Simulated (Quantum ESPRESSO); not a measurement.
# Bands by layer and vacuum level of monolayer T-ZrS2, strain -2 %, part 2 of 3

Aim: the bands that angle-resolved photoemission would see on monolayer T-ZrS2, strain -2 %, and the vacuum level.

Quantum ESPRESSO 7.5; DFT, PBEsol, plane waves, ultrasoft GBRV pseudopotentials, scalar-relativistic.

So far, gap on the k-mesh (eV): step 2 (relaxation) 0.777.

## Step 3: Self-consistent run

The self-consistent run comes first.

scf.in

```
&control
  calculation = 'scf'
  prefix = 'pes'
  outdir = './tmp'
  pseudo_dir = './pp'
  tprnfor = .true.
/
&system
  ibrav = 0
  nat = 3
  ntyp = 2
  ecutwfc = 40.0
  ecutrho = 200.0
  occupations = 'smearing'
  nbnd = 20
  smearing = 'fd'
  degauss = 0.00147
/
&electrons
  conv_thr = 1.8e-08
  mixing_beta = 0.3
  electron_maxstep = 120
  mixing_mode = 'local-TF'
/
ATOMIC_SPECIES
S 32.0600 s_pbesol_v1.4.uspp.F.UPF
Zr 91.2240 zr_pbesol_v1.uspp.F.UPF
CELL_PARAMETERS angstrom
 3.557399070 0.000000000 0.000000000
 -1.778699540 3.080796530 0.000000000
 0.000000000 0.000000000 17.915641600
ATOMIC_POSITIONS crystal
S 0.333333330 0.666666670 0.582451810
Zr 0.000000000 0.000000000 0.500000000
S 0.666666670 0.333333330 0.417548190
K_POINTS automatic
12 12 1 0 0 0
```

Run with:

```sh
OMP_NUM_THREADS=1 mpirun -n 4 pw.x -nk 4 -in scf.in > scf.out
```

The program printed:

```text
[banner, memory and clock lines left out]
Program PWSCF v.7.5 starts

          URL

     Message from routine setup:
     using ibrav=0 with symmetry is DISCOURAGED, use correct ibrav instead

     G-vector sticks info

     bravais-lattice index     =            0
     lattice parameter (alat)  =       6.7225  a.u.
     unit-cell volume          =    1325.0265 (a.u.)^3
     number of atoms/cell      =            3
     number of atomic types    =            2
     number of electrons       =        24.00
     number of Kohn-Sham states=           20
     kinetic-energy cutoff     =      40.0000  Ry
     charge density cutoff     =     200.0000  Ry
     scf convergence threshold =      1.8E-08
     mixing beta               =       0.3000
     number of iterations used =            8  local-TF  mixing
     Exchange-correlation= SLA  PW   PSX  PSC
                           (   1   4  10   8   0   0   0)

     celldm(1)=   6.722510  celldm(2)=   0.000000  celldm(3)=   0.000000
     celldm(4)=   0.000000  celldm(5)=   0.000000  celldm(6)=   0.000000

     crystal axes: (cart. coord. in units of alat)
               a(1) = (   1.000000   0.000000   0.000000 )
               a(2) = (  -0.500000   0.866025   0.000000 )
               a(3) = (   0.000000   0.000000   5.036163 )

     reciprocal axes: (cart. coord. in units 2 pi/alat)
               b(1) = (  1.000000  0.577351 -0.000000 )
               b(2) = (  0.000000  1.154701  0.000000 )
               b(3) = (  0.000000 -0.000000  0.198564 )

     PseudoPot. # 1 for S  read from file:
     ./pp/s_pbesol_v1.4.uspp.F.UPF
     Pseudo is Ultrasoft + core correction, Zval =  6.0
     Generated by new atomic code, or converted to UPF format
     Using radial grid of  907 points,  6 beta functions with:
                l(1) =   0
                l(2) =   0
                l(3) =   1
                l(4) =   1
                l(5) =   2
                l(6) =   2
     Q(r) pseudized with  8 coefficients,  rinner =    1.300   1.300   1.300
                                                       1.300   1.300

     PseudoPot. # 2 for Zr read from file:
     ./pp/zr_pbesol_v1.uspp.F.UPF
     Pseudo is Ultrasoft + core correction, Zval = 12.0
     Generated by new atomic code, or converted to UPF format
     Using radial grid of  887 points,  6 beta functions with:
                l(1) =   0
                l(2) =   0
                l(3) =   1
                l(4) =   1
                l(5) =   2
                l(6) =   2
     Q(r) pseudized with  6 coefficients,  rinner =    1.200   1.200   1.200
                                                       1.200   1.200

     atomic species   valence    mass     pseudopotential
     S                 6.00    32.06000     S ( 1.00)
     Zr               12.00    91.22400     Zr( 1.00)

     12 Sym. Ops., with inversion, found

   Cartesian axes

     site n.     atom                  positions (alat units)
         1        S      tau(   1) = (  -0.0000000   0.5773500   2.9333223  )
         2        Zr     tau(   2) = (   0.0000000   0.0000000   2.5180815  )
         3        S      tau(   3) = (   0.5000000   0.2886750   2.1028407  )

     number of k points=    19  Fermi-Dirac smearing, width (Ry)=  0.0015
                       cart. coord. in units 2pi/alat
        k(    1) = (   0.0000000   0.0000000   0.0000000), wk =   0.0138889
        k(    2) = (   0.0000000   0.0962251   0.0000000), wk =   0.0833333
        k(    3) = (   0.0000000   0.1924502   0.0000000), wk =   0.0833333
        k(    4) = (   0.0000000   0.2886753   0.0000000), wk =   0.0833333
        k(    5) = (   0.0000000   0.3849004   0.0000000), wk =   0.0833333
        k(    6) = (   0.0000000   0.4811254   0.0000000), wk =   0.0833333
        k(    7) = (   0.0000000  -0.5773505   0.0000000), wk =   0.0416667
        k(    8) = (   0.0833333   0.1443376   0.0000000), wk =   0.0833333
        k(    9) = (   0.0833333   0.2405627   0.0000000), wk =   0.1666667
        k(   10) = (   0.0833333   0.3367878   0.0000000), wk =   0.1666667
        k(   11) = (   0.0833333   0.4330129   0.0000000), wk =   0.1666667
        k(   12) = (   0.0833333   0.5292380   0.0000000), wk =   0.1666667
        k(   13) = (   0.1666667   0.2886753   0.0000000), wk =   0.0833333
        k(   14) = (   0.1666667   0.3849004   0.0000000), wk =   0.1666667
        k(   15) = (   0.1666667   0.4811254   0.0000000), wk =   0.1666667
        k(   16) = (   0.1666667   0.5773505   0.0000000), wk =   0.0833333
        k(   17) = (   0.2500000   0.4330129   0.0000000), wk =   0.0833333
        k(   18) = (   0.2500000   0.5292380   0.0000000), wk =   0.1666667
        k(   19) = (   0.3333333   0.5773505   0.0000000), wk =   0.0277778

     Dense  grid:    63189 G-vectors     FFT dimensions: (  32,  32, 160)

     Smooth grid:    45335 G-vectors     FFT dimensions: (  27,  27, 144)

     Initial potential from superposition of free atoms

     starting charge      23.9980, renormalised to      24.0000

     negative rho (up, down):  6.008E-02 0.000E+00
     Starting wfcs are   21 randomized atomic wfcs

     per-process dynamical memory:    53.1 Mb

     Self-consistent Calculation

     iteration #  1     ecut=    40.00 Ry     beta= 0.30
     Davidson diagonalization with overlap
     ethr =  1.00E-02,  avg # of iterations =  5.7

     Threshold (ethr) on eigenvalues was too large:
     Diagonalizing with lowered threshold

     Davidson diagonalization with overlap
     ethr =  6.35E-04,  avg # of iterations =  2.4

     negative rho (up, down):  5.989E-02 0.000E+00

     total energy              =    -147.52343053 Ry
     estimated scf accuracy    <       0.16083908 Ry

     iteration #  2     ecut=    40.00 Ry     beta= 0.30
     Davidson diagonalization with overlap
     ethr =  6.70E-04,  avg # of iterations =  1.1

     negative rho (up, down):  6.052E-02 0.000E+00

     total energy              =    -147.48279377 Ry
     estimated scf accuracy    <       0.09567865 Ry

     iteration #  3     ecut=    40.00 Ry     beta= 0.30
     Davidson diagonalization with overlap
     ethr =  3.99E-04,  avg # of iterations =  5.3

     negative rho (up, down):  6.157E-02 0.000E+00

     total energy              =    -147.49651599 Ry
     estimated scf accuracy    <       0.01327497 Ry

     iteration #  4     ecut=    40.00 Ry     beta= 0.30
     Davidson diagonalization with overlap
     ethr =  5.53E-05,  avg # of iterations =  5.9

     negative rho (up, down):  6.274E-02 0.000E+00

     total energy              =    -147.49475372 Ry
     estimated scf accuracy    <       0.00766097 Ry

     iteration #  5     ecut=    40.00 Ry     beta= 0.30
     Davidson diagonalization with overlap
     ethr =  3.19E-05,  avg # of iterations =  3.7

     negative rho (up, down):  6.208E-02 0.000E+00

     total energy              =    -147.49547877 Ry
     estimated scf accuracy    <       0.00168290 Ry

     iteration #  6     ecut=    40.00 Ry     beta= 0.30
     Davidson diagonalization with overlap
     ethr =  7.01E-06,  avg # of iterations =  6.4

     negative rho (up, down):  6.214E-02 0.000E+00

     total energy              =    -147.49524356 Ry
     estimated scf accuracy    <       0.00132123 Ry

     iteration #  7     ecut=    40.00 Ry     beta= 0.30
     Davidson diagonalization with overlap
     ethr =  5.51E-06,  avg # of iterations =  7.2

     negative rho (up, down):  6.282E-02 0.000E+00

     total energy              =    -147.49526964 Ry
     estimated scf accuracy    <       0.00082916 Ry

     iteration #  8     ecut=    40.00 Ry     beta= 0.30
     Davidson diagonalization with overlap
     ethr =  3.45E-06,  avg # of iterations =  5.3

     negative rho (up, down):  6.492E-02 0.000E+00

     total energy              =    -147.49513925 Ry
     estimated scf accuracy    <       0.00057719 Ry

     iteration #  9     ecut=    40.00 Ry     beta= 0.30
     Davidson diagonalization with overlap
     ethr =  2.40E-06,  avg # of iterations =  8.3

     negative rho (up, down):  6.324E-02 0.000E+00

     total energy              =    -147.49525133 Ry
     estimated scf accuracy    <       0.00014597 Ry

     iteration # 10     ecut=    40.00 Ry     beta= 0.30
     Davidson diagonalization with overlap
     ethr =  6.08E-07,  avg # of iterations =  7.6

     negative rho (up, down):  6.288E-02 0.000E+00

     total energy              =    -147.49526922 Ry
     estimated scf accuracy    <       0.00001053 Ry

     iteration # 11     ecut=    40.00 Ry     beta= 0.30
     Davidson diagonalization with overlap
     ethr =  4.39E-08,  avg # of iterations =  4.3

     negative rho (up, down):  6.234E-02 0.000E+00

     total energy              =    -147.49527145 Ry
     estimated scf accuracy    <       0.00000350 Ry

     iteration # 12     ecut=    40.00 Ry     beta= 0.30
     Davidson diagonalization with overlap
     ethr =  1.46E-08,  avg # of iterations =  7.3

     negative rho (up, down):  6.239E-02 0.000E+00

     total energy              =    -147.49527215 Ry
     estimated scf accuracy    <       0.00000032 Ry

     iteration # 13     ecut=    40.00 Ry     beta= 0.30
     Davidson diagonalization with overlap
     ethr =  1.34E-09,  avg # of iterations =  2.3

     negative rho (up, down):  6.239E-02 0.000E+00

     total energy              =    -147.49527221 Ry
     estimated scf accuracy    <       0.00000021 Ry

     iteration # 14     ecut=    40.00 Ry     beta= 0.30
     Davidson diagonalization with overlap
     ethr =  8.64E-10,  avg # of iterations =  1.9

     negative rho (up, down):  6.239E-02 0.000E+00

     End of self-consistent calculation

          k = 0.0000 0.0000 0.0000 (  5649 PWs)   bands (ev):

   -50.3145 -28.4621 -28.2592 -28.2592 -14.3727 -13.1533  -5.7973  -4.3339
    -4.3339  -2.7946  -1.6352  -1.6352  -0.0403  -0.0403   0.7093   3.5980
     3.5980   3.8495   4.2477   4.5925

          k = 0.0000 0.0962 0.0000 (  5663 PWs)   bands (ev):

   -50.3125 -28.4565 -28.2846 -28.2646 -14.2909 -13.1618  -5.6953  -4.5480
    -4.2884  -2.5789  -2.1724  -1.8714   0.0218   0.2433   0.8316   3.2167
     3.5555   4.0418   4.4326   4.8760

          k = 0.0000 0.1925 0.0000 (  5654 PWs)   bands (ev):

   -50.3071 -28.4413 -28.3529 -28.2792 -14.0635 -13.1831  -5.4192  -4.8914
    -4.1822  -3.2057  -2.2951  -2.2732  -0.1084   0.7729   1.1527   2.8414
     3.5142   4.4807   4.8512   5.3544

          k = 0.0000 0.2887 0.0000 (  5648 PWs)   bands (ev):

   -50.2997 -28.4470 -28.4178 -28.2990 -13.7523 -13.1958  -5.2860  -4.8924
    -4.1986  -4.1000  -2.5545  -2.3323  -0.3835   1.2501   1.5089   3.0013
     3.6031   5.0420   5.3861   5.9551

          k = 0.0000 0.3849 0.0000 (  5656 PWs)   bands (ev):

   -50.2923 -28.5357 -28.3977 -28.3188 -13.5088 -13.1123  -5.5878  -4.9316
    -4.3276  -4.1143  -2.6906  -2.6374  -0.6296   1.6109   1.8590   3.6979
     3.8120   5.3057   5.8149   6.1087

          k = 0.0000 0.4811 0.0000 (  5678 PWs)   bands (ev):

   -50.2869 -28.6003 -28.3821 -28.3332 -13.4537 -12.9014  -6.0844  -4.8632
    -4.1805  -4.1401  -2.9969  -2.6084  -0.7876   1.8716   2.2115   4.0093
     4.5634   4.7887   5.5264   6.7478

          k = 0.0000-0.5774 0.0000 (  5690 PWs)   bands (ev):

   -50.2849 -28.6238 -28.3763 -28.3384 -13.4524 -12.7977  -6.2942  -4.6818
    -4.2638  -4.2131  -3.0225  -2.5850  -0.8478   1.9775   2.4015   4.0870
     4.4380   4.9566   5.5784   6.7391

          k = 0.0833 0.1443 0.0000 (  5663 PWs)   bands (ev):

   -50.3088 -28.4460 -28.3301 -28.2758 -14.1358 -13.1771  -5.5009  -4.8083
    -4.2290  -2.8192  -2.3501  -2.2975   0.2688   0.2898   1.1185   2.9781
     3.3857   4.3607   4.7235   5.2246

          k = 0.0833 0.2406 0.0000 (  5651 PWs)   bands (ev):

[...]
3.3112   4.8410   5.2160   5.7724

          k = 0.0833 0.3368 0.0000 (  5655 PWs)   bands (ev):

[...]
3.6925   5.4395   5.7685   6.3241

          k = 0.0833 0.4330 0.0000 (  5652 PWs)   bands (ev):

[...]
4.3697   5.4137   5.9000   6.3647

          k = 0.0833 0.5292 0.0000 (  5677 PWs)   bands (ev):

[...]
4.8698   4.9321   5.7179   7.1359

          k = 0.1667 0.2887 0.0000 (  5661 PWs)   bands (ev):

[...]
3.5916   5.3599   5.7618   6.3076

          k = 0.1667 0.3849 0.0000 (  5653 PWs)   bands (ev):

[...]
4.2689   5.9511   6.2594   6.6244

          k = 0.1667 0.4811 0.0000 (  5655 PWs)   bands (ev):

[...]
4.7095   5.8024   6.2602   6.8246

          k = 0.1667 0.5774 0.0000 (  5668 PWs)   bands (ev):

   -50.2832 -28.5919 -28.3976 -28.3718 -13.3064 -12.8735  -5.9555  -5.0088
    -4.1547  -3.9792  -3.6324  -3.0793   0.0043   1.8135   1.9745   3.4719
     4.7183   5.6061   6.3023   7.4411

          k = 0.2500 0.4330 0.0000 (  5655 PWs)   bands (ev):

   -50.2849 -28.5535 -28.4129 -28.3757 -13.1880 -13.0876  -5.5092  -5.1530
    -4.2486  -3.9685  -3.8885  -2.9593   0.5672   0.9761   2.1597   3.1345
     4.6347   6.4487   6.4817   6.8234

          k = 0.2500 0.5292 0.0000 (  5660 PWs)   bands (ev):

   -50.2822 -28.5560 -28.4494 -28.3692 -13.1686 -12.9717  -5.5719  -5.1522
    -4.4965  -3.8982  -3.7760  -3.2293   0.5740   1.3894   1.8762   3.3815
     4.4234   6.5155   6.7671   7.1979

          k = 0.3333 0.5774 0.0000 (  5643 PWs)   bands (ev):

   -50.2812 -28.5101 -28.5101 -28.3666 -13.0468 -13.0468  -5.2016  -5.2016
    -5.0157  -3.7233  -3.7233  -3.4456   0.8813   1.4813   1.4813   3.8316
     3.8316   6.8348   7.5367   7.5367

     the Fermi energy is    -1.2513 ev

!    total energy              =    -147.49527221 Ry
     estimated scf accuracy    <       0.00000002 Ry
     smearing contrib. (-TS)   =      -0.00000000 Ry
     internal energy E=F+TS    =    -147.49527221 Ry

     The total energy is F=E-TS. E is the sum of the following terms:
     one-electron contribution =    -643.94507066 Ry
     hartree contribution      =     322.57753411 Ry
     xc contribution           =     -34.44467149 Ry
     ewald contribution        =     208.31693582 Ry

     convergence has been achieved in  14 iterations

     negative rho (up, down):  6.239E-02 0.000E+00

     Forces acting on atoms (cartesian axes, Ry/au):

     atom    1 type  1   force =     0.00000000   -0.00000000    0.00263354
     atom    2 type  2   force =    -0.00000000    0.00000000    0.00000000
     atom    3 type  1   force =     0.00000000    0.00000000   -0.00263354

     Total force =     0.003724     Total SCF correction =     0.000313

     XML data file, charge density, pseudopotentials, collected wavefunctions

                                        0.00s GPU  (     480 calls)
```

Elapsed: 29 s, on 4 MPI ranks of Intel Xeon at 2.70GHz, shared host.

Numbers from this step:

| Item | Value |
| --- | --- |
| free energy | -2006.7754 eV |
| Fermi energy | -1.251 eV |
| gap on the k-mesh | 0.7874 eV |

## Step 4: Planar potential and vacuum level

pp.x writes the bare plus Hartree potential and average.x takes its planar mean, whose flat part in the vacuum is the vacuum level.

pp.in

```
&inputpp
  prefix = 'pes'
  outdir = './tmp'
  filplot = 'v.dat'
  plot_num = 11
/
```

average.in

```
1
v.dat
1.0
400
3
3.779
```

Run with:

```sh
OMP_NUM_THREADS=1 pp.x -in pp.in > pp.out
OMP_NUM_THREADS=1 average.x < average.in > average.out
```

The program printed:

```text
[banner, memory and clock lines left out]
Program POST-PROC v.7.5 starts

          URL

     ./tmp/pes.save/

     IMPORTANT: XC functional enforced from input :
     Exchange-correlation= PBESOL
                           (   1   4  10   8   0   0   0)
     Any further DFT definition will be discarded
     Please, verify this is what you really want

     G-vector sticks info

     negative rho (up, down):  6.239E-02 0.000E+00

     Calling punch_plot, plot_num =  11
     Writing data to file  v.dat
     Message from routine chdens:
     namelist plot not found or invalid, exiting
```

Run time: 3.9 s. Hardware: 1 MPI rank.

Numbers from this step:

| Property | Result |
| --- | --- |
| ionisation potential, upper face | 6.222 eV |
| upper vacuum level less the lowest empty level (Kohn–Sham affinity) | 5.435 eV |
| ionisation potential, lower face | 6.222 eV |

From the valence-band maximum. Planar mean, electrostatic potential against z:

| z (Å) | planar mean, electrostatic potential (eV) |
| --- | --- |
| 0 | 6.22 |
| 1 | 6.22 |
| 2 | 6.22 |
| 3 | 6.22 |
| 4 | 6.22 |
| 5 | 6.21 |
| 6 | 5.86 |
| 7 | -2.27 |
| 8 | -6.19 |
| 9 | -21.2 |
| 10 | -6.99 |
| 11 | -0.515 |
| 12 | 5.95 |
| 13 | 6.21 |
| 14 | 6.22 |
| 15 | 6.22 |
| 16 | 6.22 |
| 17 | 6.22 |

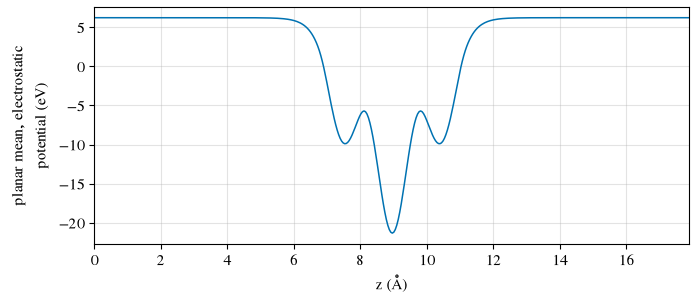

Planar mean, electrostatic potential against z.

[end of part 2 of 3]

[Logs are printed without paths, hosts, clocks, repeated set-up lines and the standing remarks that a program may print on its own settings, such as how far it seeks lower states.]

[Hosts, paths, dates, database ids (printed as entryN), source tags and the programs' standing remarks are cut or masked in the printed files.]

[Maps of the electrostatic potential energy from the unnamed code leave out the sawtooth potential of an applied field or a dipole correction, so their vacuum need not be flat; work functions include it.]
